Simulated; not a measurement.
# Which axis? Three views of HfSeS

HfSeS (space group P3m1, No. 156); a = 3.626 Å and c = 5.860 Å. This is the relaxed structure, by PBEsol with D4 dispersion.

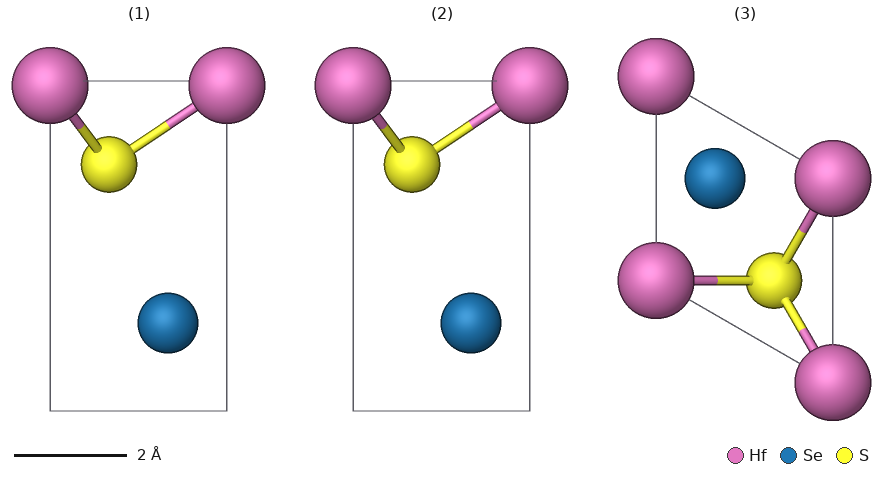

**Which panel looks down c?** Panel (3). Down c the outline of a hexagonal cell is a rhombus with angles of 60° and 120°, 3.63 Å on a side. The other two show rectangles of 3.14 by 5.86 Å, since a and b make an angle of 120° and so one of them is seen foreshortened.

Atoms that lie behind one another merge in such a view: the 6 balls drawn show at 4 places down a, 4 places down b and 6 places down c.

Whether HfSeS takes this structure at room conditions isn't tested here.

Measured cost: 27 s on 4 threads of Arm Neoverse V2, shared host (cell relaxation, PBEsol+D4, HfSeS, 3 atoms, charge +0.12, k-mesh 12×12×6, cutoff 420 eV).
